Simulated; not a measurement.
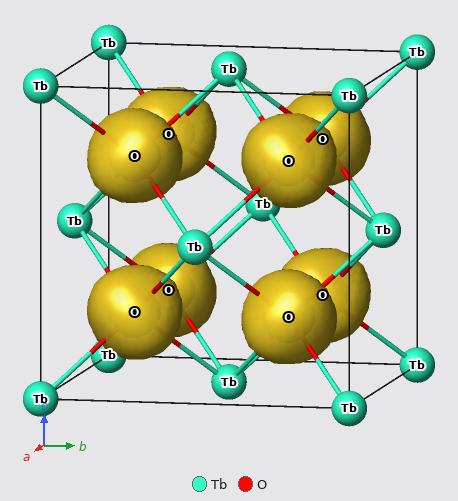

Figure 1: TbO₂. Isosurface of the ELF at 0.75 (yellow), seen slightly off an axis. Core shells and regions of very low density are left out. Sticks mark near contacts.

Space group Fm-3m; computed pressure about 8 GPa in this cell; the SCF solution may not be the lowest one; no Hubbard U on the f states and no spin–orbit coupling; the program warned that an open shell was started evenly filled; spin-polarised.

Level of theory: Kohn-Sham DFT of a periodic cell, PBEsol, built-in PAW.

In a PAW calculation such maps are meaningful between the atoms, not at the nuclei.

```yaml
crystal:
  lattice:
    - [5.18497, 0.00000, 0.00000]
    - [0.00000, 5.18497, 0.00000]
    - [0.00000, 0.00000, 5.18497]
  atoms:
    - { symbol: Tb, position: [0.00000, 0.00000, 0.00000] }
    - { symbol: Tb, position: [0.50000, 0.50000, 0.00000] }
    - { symbol: Tb, position: [0.50000, 0.00000, 0.50000] }
    - { symbol: Tb, position: [0.00000, 0.50000, 0.50000] }
    - { symbol: O, position: [0.75000, 0.25000, 0.25000] }
    - { symbol: O, position: [0.25000, 0.75000, 0.25000] }
    - { symbol: O, position: [0.25000, 0.25000, 0.75000] }
    - { symbol: O, position: [0.75000, 0.75000, 0.75000] }
    - { symbol: O, position: [0.25000, 0.25000, 0.25000] }
    - { symbol: O, position: [0.75000, 0.75000, 0.25000] }
    - { symbol: O, position: [0.75000, 0.25000, 0.75000] }
    - { symbol: O, position: [0.25000, 0.75000, 0.75000] }
```

Q: Describe the localisation domains.

A: At this value the surface marks out eight regions wrapped around O (the valence shell of each), counted in one cell of 12 atoms. Regions shared between cells count once. Along the contacts the grid gives the following. Tb–O (2.25 Å): the ELF peaks at about 0.85 in the valence shell of O, 0.6 Å from its nucleus, and drops to about 0.20 between the two atoms: no shared electron pair shows on this line.

The PBEsol single point behind this (3 atoms in its input) needed 14 s (wall time) on 2 threads of Intel Xeon Platinum 8375C (Ice Lake), with a peak memory of 0.39 GiB. Command: `dft run input.yaml --threads 2 --pin off --max-ram 5632MiB --backend cpu --events-out ev --progress --plain --runs-dir out`. The host was shared, so the time is rough. The program was a development build.
